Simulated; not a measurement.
# MgF (doublet): correlated methods under varied settings at distance F1–Mg2 = 1.379 Å

What do other methods and options give for MgF (doublet) at this geometry, and how long do they take?

Computed with an electronic-structure code, Gaussian basis. Level: the settings change from run to run.

28 further runs of the same task are left out: 14 for a known fault of the program, 9 that didn't finish, 5 set aside as unsound or not needed. Runs told in other sessions of the task aren't counted.

## (1) What is computed

The geometry derives from a PBE0/def2-TZVP stationary point (not a proven minimum). One bond is set to the value named and the two fragments are kept rigid.

2 atoms, charge 0, spin multiplicity 2.

Atoms are counted from 1 here; the program's logs count them from 0.

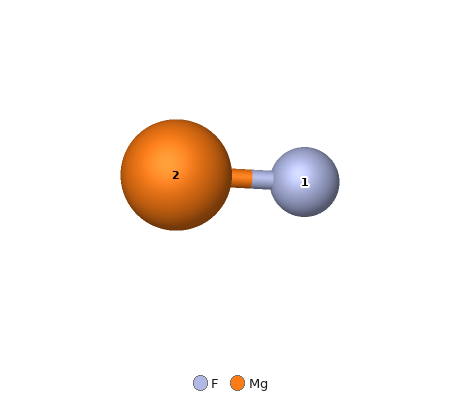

The structure; fluorine light blue, magnesium orange; atoms are numbered from 1 in the order of the file.

## (2) MP2 on ROHF/6-31G

Contents of in.yaml:

```yaml
crystal:
  periodic: [false, false, false]
  atoms:
    - {symbol: F, position_ang: [0.000000, 0.000000, 0.000000]}
    - {symbol: Mg, position_ang: [0.000000, 0.000000, 1.379000]}
basis:
  gaussian: {orbitals: 6-31G}
magnetization: {spin_polarized: false, initial_magnetization: 1}
correlation: {method: mp2, electrons: outside_noble_gas}
accuracy: high
output: {forces: true}
```

On the command line:

```sh
dft run in.yaml --threads 1 --pin off --events-out ev --progress --plain --max-ram 2393MiB
```

The log of the run:

```text
Functional definition: HF
  name "HF"
  cite "Fock, Z. Phys. 61, 126 (1930) doi:10.1007/BF01340294"
  parent pbe
  exchange = exact_x
  correlation = 0
413 factors; integrals over basis functions are off by at most 3.8e-9 eV
mean field evaluation 1: about -8132.0463 eV, gradient 3.4e1 eV
mean field evaluation 2: about -8132.0954 eV, gradient 3.4e1 eV
mean field evaluation 4: about -8134.4641 eV, gradient 9.7e-1 eV
mean field evaluation 8: about -8134.4792 eV, gradient 2.4e-3 eV
mean field -8134.47915011 eV, -298.9365950187 hartree, gradient 1.2e-8 eV, S^2 0.750000; 0 other end points of the search recorded, 0 dependent functions left out
mean field evaluation 16: about -8132.0190 eV, gradient 2.4e1 eV
6 core orbitals not correlated: weight in the atoms' cores, before any rotation towards them, 0.987 or more for the frozen orbitals, at most 0.011 for the correlated occupied ones
reference -8134.47915011 eV, -298.9365950187 hartree; 5, 4 occupied and 11, 12 virtual orbitals, 413 factors
second order -3.44624247 eV of doubles, -0.00262425 eV of singles
the calculation of the forces begins
Total energy: -8137.92801683 eV, -299.0633385328 hartree
Atom 0 at     0.000000     0.000000     0.000000 Å, force     0.000000    -0.000000   -25.638542 eV/Å
Atom 1 at     0.000000     0.000000     1.379000 Å, force    -0.000000     0.000000    25.638542 eV/Å
Dipole moment:    -0.000000     0.000000     0.407086 e Å
```

Run time: 0.33 s. Hardware: 1 thread of INTEL XEON PLATINUM 8581C at 2.30GHz, shared host.

## (3) MRCISD+Q(relaxed)(1,6)/6-31G

in.yaml: that of step 2 with these lines changed.

```diff
@@ -8,4 +8,2 @@
 magnetization: {spin_polarized: false, initial_magnetization: 1}
-correlation: {method: mp2, electrons: outside_noble_gas}
-accuracy: high
-output: {forces: true}
+correlation: {method: fic_mrcisd_q_relaxed, electrons: outside_noble_gas, active_space: {window: {electrons: 1, orbitals: 6}}}
```

Same command.

The log of the run:

```text
Functional definition: HF
  name "HF"
  cite "Fock, Z. Phys. 61, 126 (1930) doi:10.1007/BF01340294"
  parent pbe
  exchange = exact_x
  correlation = 0
215 factors; integrals over basis functions are off by at most 1.8e-4 eV
mean field evaluation 1: about -8132.0467 eV, gradient 3.4e1 eV
mean field evaluation 2: about -8132.0953 eV, gradient 3.4e1 eV
mean field evaluation 4: about -8134.4640 eV, gradient 9.7e-1 eV
mean field evaluation 8: about -8134.4790 eV, gradient 2.4e-3 eV
mean field -8134.47901867 eV, -298.9365901883 hartree, gradient 1.8e-6 eV, S^2 0.750000; 0 other end points of the search recorded, 0 dependent functions left out
reference -8134.47901867 eV, -298.9365901883 hartree; 11, 10 occupied and 11, 12 virtual orbitals, 215 factors
state -8134.47901867 eV, -298.9365901883 hartree
contracted CI cycle   1: correlation 0.00000000 eV, 0.0000000000 hartree, residual 2.04e1 eV
contracted CI cycle   2: correlation -3.24540251 eV, -0.1192663425 hartree, residual 2.50e0 eV
contracted CI cycle   3: correlation -3.33957207 eV, -0.1227270098 hartree, residual 9.55e-1 eV
contracted CI cycle   4: correlation -3.35185020 eV, -0.1231782227 hartree, residual 1.99e-1 eV
contracted CI cycle   5: correlation -3.35252444 eV, -0.1232030009 hartree, residual 5.59e-2 eV
contracted CI cycle   6: correlation -3.35257460 eV, -0.1232048440 hartree, residual 1.83e-2 eV
contracted CI cycle   7: correlation -3.35258090 eV, -0.1232050755 hartree, residual 5.13e-3 eV
contracted CI cycle   8: correlation -3.35258142 eV, -0.1232050949 hartree, residual 2.00e-3 eV
contracted CI cycle   9: correlation -3.35258150 eV, -0.1232050977 hartree, residual 5.51e-4 eV
state -8134.47901867 eV, -298.9365901883 hartree; corrected -8137.94694618 eV, -299.0640341735 hartree
WARN: 5 active orbitals are nearly empty or full. The corrections depend on them more than the energy does, and are more stable in an active space without them
Total energy: -8137.94694618 eV, -299.0640341735 hartree
```

Run time: 0.84 s. Hardware: 1 thread of INTEL XEON PLATINUM 8581C at 2.30GHz, shared host.

From the report: 3 determinants; active occupations 1.00, 0.00, 0.00, 0.00, 0.00, 0.00. The report marks this result as in doubt.

## (4) CCSDT on ROHF/6-31G

in.yaml: that of step 3 with these lines changed.

```diff
@@ -8,2 +8,2 @@
 magnetization: {spin_polarized: false, initial_magnetization: 1}
-correlation: {method: fic_mrcisd_q_relaxed, electrons: outside_noble_gas, active_space: {window: {electrons: 1, orbitals: 6}}}
+correlation: {method: ccsdt, electrons: all}
```

The command is unchanged.

The log of the run:

```text
Functional definition: HF
  name "HF"
  cite "Fock, Z. Phys. 61, 126 (1930) doi:10.1007/BF01340294"
  parent pbe
  exchange = exact_x
  correlation = 0
396 factors; integrals over basis functions are off by at most 9.2e-8 eV
mean field evaluation 1: about -8132.0463 eV, gradient 3.4e1 eV
mean field evaluation 2: about -8132.0954 eV, gradient 3.4e1 eV
mean field evaluation 4: about -8134.4642 eV, gradient 9.7e-1 eV
mean field evaluation 8: about -8134.4792 eV, gradient 2.4e-3 eV
mean field evaluation 16: about -8134.4148 eV, gradient 2.1e-1 eV
mean field evaluation 32: about -8130.5953 eV, gradient 2.6e-1 eV
mean field -8134.47915011 eV, -298.9365950184 hartree, gradient 1.8e-6 eV, S^2 0.750000; 0 other end points of the search recorded, 0 dependent functions left out
reference -8134.47915011 eV, -298.9365950184 hartree; 11, 10 occupied and 11, 12 virtual orbitals, 396 factors
second order -3.54597406 eV of doubles, -0.00312403 eV of singles
cycle   1  -3.45010963 eV  change    9.9e-2 eV  update   6.1e-2
cycle   2  -3.55271040 eV  change   -1.0e-1 eV  update   3.0e-2
cycle   3  -3.60381372 eV  change   -5.1e-2 eV  update   1.4e-2
cycle   4  -3.61203235 eV  change   -8.2e-3 eV  update   5.9e-3
cycle   5  -3.60809911 eV  change    3.9e-3 eV  update   2.5e-3
cycle   6  -3.60703367 eV  change    1.1e-3 eV  update   1.2e-3
cycle   7  -3.60795160 eV  change   -9.2e-4 eV  update   5.1e-4
cycle   8  -3.60803010 eV  change   -7.8e-5 eV  update   2.7e-4
cycle   9  -3.60795324 eV  change    7.7e-5 eV  update   1.1e-4
cycle  10  -3.60801470 eV  change   -6.1e-5 eV  update   5.9e-5
cycle  11  -3.60800058 eV  change    1.4e-5 eV  update   2.0e-5
cycle  12  -3.60799082 eV  change    9.8e-6 eV  update   1.2e-5
cycle  13  -3.60799228 eV  change   -1.5e-6 eV  update   4.8e-6
cycle  14  -3.60799340 eV  change   -1.1e-6 eV  update   2.2e-6
Total energy: -8138.08714351 eV, -299.0691863305 hartree
```

Run time: 2.7 s. Hardware: 1 thread of INTEL XEON PLATINUM 8581C at 2.30GHz, shared host.

From the report: correlation -3.6080 eV; T1 0.010; largest double amplitude 0.04.

## (5) HF (ROHF)/def2-mTZVP

in.yaml: that of step 4 with these lines changed.

```diff
@@ -6,4 +6,6 @@
 basis:
-  gaussian: {orbitals: 6-31G}
+  gaussian: {orbitals: def2-mTZVP}
 magnetization: {spin_polarized: false, initial_magnetization: 1}
-correlation: {method: ccsdt, electrons: all}
+hamiltonian: {xc: hf}
+accuracy: high
+output: {orbitals: {seedname: orbitals}}
```

Same command.

The log of the run:

```text
Functional definition: HF
  name "HF"
  cite "Fock, Z. Phys. 61, 126 (1930) doi:10.1007/BF01340294"
  parent pbe
  exchange = exact_x
  correlation = 0
574 factors; integrals over basis functions are off by at most 3.8e-9 eV
mean field evaluation 1: about -8134.0987 eV, gradient 3.8e1 eV
mean field evaluation 2: about -8134.1098 eV, gradient 3.8e1 eV
mean field evaluation 4: about -8136.4514 eV, gradient 1.1e0 eV
mean field evaluation 8: about -8136.4664 eV, gradient 1.6e-5 eV
mean field evaluation 16: about -8128.4128 eV, gradient 2.1e1 eV
mean field -8136.46636429 eV, -299.0096237927 hartree, gradient 1.4e-8 eV, S^2 0.750000; 0 other end points of the search recorded, 0 dependent functions left out
reference -8136.46636429 eV, -299.0096237927 hartree; 11, 10 occupied and 22, 23 virtual orbitals, 574 factors
Total energy: -8136.46636429 eV, -299.0096237927 hartree
```

It took 0.21 s on 1 thread of INTEL XEON PLATINUM 8581C at 2.30GHz, shared host.

## (6) BCCD/def2-SVP

Contents of in.yaml:

```yaml
crystal:
  periodic: [false, false, false]
  atoms:
    - {symbol: F, position_ang: [0.000000, 0.000000, 0.000000]}
    - {symbol: Mg, position_ang: [0.000000, 0.000000, 1.379000]}
basis:
  gaussian: {orbitals: def2-SVP, point_charges: [{charge: -0.50, position_ang: [2.937, 0.997, 0.861]}]}
magnetization: {spin_polarized: true, initial_magnetization: 1}
hamiltonian: {xc: {name: B3LYP}, pseudopotentials: {relativity: scalar}}
correlation: {method: bccd, electrons: outside_noble_gas}
output: {forces: true}
```

Same command.

The log of the run:

```text
Functional definition: B3LYP
  name "B3LYP"
  cite "Stephens, Devlin, Chabalowski & Frisch, J. Phys. Chem. 98, 11623 (1994) doi:10.1021/j100096a001"
  cite "Becke, Phys. Rev. A 38, 3098 (1988) doi:10.1103/PhysRevA.38.3098"
  cite "Lee, Yang & Parr, Phys. Rev. B 37, 785 (1988) doi:10.1103/PhysRevB.37.785"
  cite "Vosko, Wilk & Nusair, Can. J. Phys. 58, 1200 (1980) doi:10.1139/p80-159"
  parameter a0 = 0.2
  parameter ax = 0.72
  parameter ac = 0.81
  exchange = (1 - a0 - ax)*slater_x + ax*b88_x + a0*exact_x
  correlation = (1 - ac)*vwn_rpa_c + ac*lyp_c
278 factors; integrals over basis functions are off by at most 3.8e-4 eV
mean field evaluation 1: about -8161.6437 eV, gradient 3.4e1 eV
mean field evaluation 2: about -8161.7167 eV, gradient 3.4e1 eV
mean field evaluation 4: about -8165.4761 eV, gradient 2.0e0 eV
mean field evaluation 8: about -8165.5237 eV, gradient 8.7e-2 eV
mean field evaluation 16: about -8165.5238 eV, gradient 2.4e-5 eV
mean field evaluation 32: about -8134.4391 eV, gradient 2.9e1 eV
mean field -8165.52378292 eV, -300.0774642317 hartree, gradient 4.5e-6 eV, S^2 0.750148; 0 other end points of the search recorded, 0 dependent functions left out
6 core orbitals not correlated: weight in the atoms' cores, before any rotation towards them, 0.988 or more for the frozen orbitals, at most 0.010 for the correlated occupied ones
reference -8141.37846466 eV, -299.1901401517 hartree; 5, 4 occupied and 21, 22 virtual orbitals, 278 factors
second order -5.60732806 eV of doubles, -0.15993281 eV of singles
cycle   1  -5.50534199 eV  change    2.6e-1 eV  update   6.9e-2
cycle   2  -5.62575720 eV  change   -1.2e-1 eV  update   3.2e-2
cycle   3  -5.65505852 eV  change   -2.9e-2 eV  update   6.4e-3
cycle   4  -5.65643505 eV  change   -1.4e-3 eV  update   2.0e-3
cycle   5  -5.65524060 eV  change    1.2e-3 eV  update   6.5e-4
cycle   6  -5.65486973 eV  change    3.7e-4 eV  update   2.9e-4
cycle   7  -5.65485752 eV  change    1.2e-5 eV  update   1.0e-4
cycle   8  -5.65487933 eV  change   -2.2e-5 eV  update   4.2e-5
cycle   9  -5.65489515 eV  change   -1.6e-5 eV  update   1.3e-5
cycle  10  -5.65489699 eV  change   -1.8e-6 eV  update   4.5e-6
the calculation of the forces begins
Total energy: -8147.03336165 eV, -299.3979537833 hartree
Relativity: scalar
Atom 0 at     0.000000     0.000000     0.000000 Å, force    -0.283245    -0.096151   -24.744588 eV/Å
Atom 1 at     0.000000     0.000000     1.379000 Å, force     0.547168     0.185743    24.565049 eV/Å
Dipole moment:     0.300188     0.101902     0.309635 e Å
```

Wall time 1.8 s (1 thread of INTEL XEON PLATINUM 8581C at 2.30GHz, shared host).

From the report: ⟨S²⟩ of the determinant 0.750 (pure doublet: 0.75); correlation -5.6549 eV; largest double amplitude 0.04.

## (7) CASSCF(7,6)/cc-pVDZ

Contents of in.yaml:

```yaml
crystal:
  periodic: [false, false, false]
  atoms:
    - {symbol: F, position_ang: [0.000000, 0.000000, 0.000000]}
    - {symbol: Mg, position_ang: [0.000000, 0.000000, 1.379000]}
basis:
  gaussian: {orbitals: cc-pVDZ, point_charges: [{charge: 1.00, position_ang: [3.447, -0.652, 0.230]}]}
magnetization: {spin_polarized: false, initial_magnetization: 1}
correlation: {active_space: {window: {electrons: 7, orbitals: 6}, states: [{multiplicity: 2, weights: [1, 1, 1, 0.5]}]}}
accuracy: high
scf: {lower_state_search: off}
output: {forces: true}
```

Launched as before.

The log of the run:

```text
Functional definition: HF
  name "HF"
  cite "Fock, Z. Phys. 61, 126 (1930) doi:10.1007/BF01340294"
  parent pbe
  exchange = exact_x
  correlation = 0
these checks for a lower state are left out or cut short: stability, starts, cluster_reference, orbital_swaps, neighbouring_geometries, increment
601 factors; integrals over basis functions are off by at most 2.9e-9 eV
mean field evaluation 1: about -8133.4023 eV, gradient 3.5e1 eV
mean field evaluation 2: about -8133.5211 eV, gradient 3.5e1 eV
mean field evaluation 4: about -8135.8995 eV, gradient 1.1e0 eV
mean field evaluation 8: about -8135.9330 eV, gradient 5.8e-2 eV
mean field evaluation 16: about -8135.9330 eV, gradient 9.4e-9 eV
mean field -8135.93296820 eV, -298.9900218478 hartree, gradient 1.5e-8 eV, S^2 0.750000; 0 other end points of the search recorded, 0 dependent functions left out
reference -8135.93296820 eV, -298.9900218478 hartree; 11, 10 occupied and 21, 22 virtual orbitals, 601 factors
state -8135.75063165 eV, -298.9833211034 hartree
state -8132.94171229 eV, -298.8800952209 hartree
state -8131.94789821 eV, -298.8435732268 hartree
state -8127.47158104 eV, -298.6790716050 hartree
the calculation of the forces begins
Total energy: -8132.67886648 eV, -298.8704358153 hartree
Atom 0 at     0.000000     0.000000     0.000000 Å, force     0.475216    -0.089887   -25.067686 eV/Å
Atom 1 at     0.000000     0.000000     1.379000 Å, force    -0.242416     0.045853    25.180200 eV/Å
Dipole moment:    -0.418537     0.079166     0.683448 e Å
Checks for a lower state left out: stability, starts, cluster_reference, orbital_swaps, neighbouring_geometries, increment
```

Wall time 0.78 s (1 thread of INTEL XEON PLATINUM 8581C at 2.30GHz, shared host).

From the report: 300 determinants; active occupations (of the averaged states) 2.00, 2.00, 1.86, 0.55, 0.30, 0.30.

## (8) All runs side by side

Where basis and cores are those of an earlier FCI/6-31G run (-8137.9956 eV), and the records show the same count of frozen orbitals and kind of state, the miss against it is given; a blank cell means that this couldn't be shown. † marks a result that the program doubts.

```csv
level,correlated,functions,energy (eV),from FCI (meV),time
MP2 on ROHF/6-31G,outside noble gas,22,-8137.9280,67.6,0.33 s
"MRCISD+Q(relaxed)(1,6)/6-31G †",outside noble gas,22,-8137.9469,48.7,0.84 s
CCSDT on ROHF/6-31G,all,22,-8138.0871,,2.7 s
HF (ROHF)/def2-mTZVP,,33,-8136.4664,,0.21 s
"BCCD/def2-SVP (beside a point charge, on B3LYP orbitals, relativity set)",outside noble gas,32,-8147.0334,,1.8 s
"CASSCF(7,6)/cc-pVDZ (mean of several states, beside a point charge)",,32,-8132.6789,,0.78 s
```

## (9) Outcome

| quantity | value |
| --- | --- |
| runs | 6 |
| quickest | HF (ROHF)/def2-mTZVP, 0.21 s |
| slowest | CCSDT on ROHF/6-31G, 2.7 s |

**Reading.** Total energies in different bases, with other cores or another treatment of relativity can't be set against each other. CCSDT on ROHF/6-31G took 13 times as long as HF (ROHF)/def2-mTZVP; the jobs differ in more than the method. Among the correlated runs with a miss given, it spans +49 to +68 meV.

Hardware for the timed runs behind this: one thread of Intel Xeon Platinum 8581C. The machines were shared with other jobs. The program was a development build.
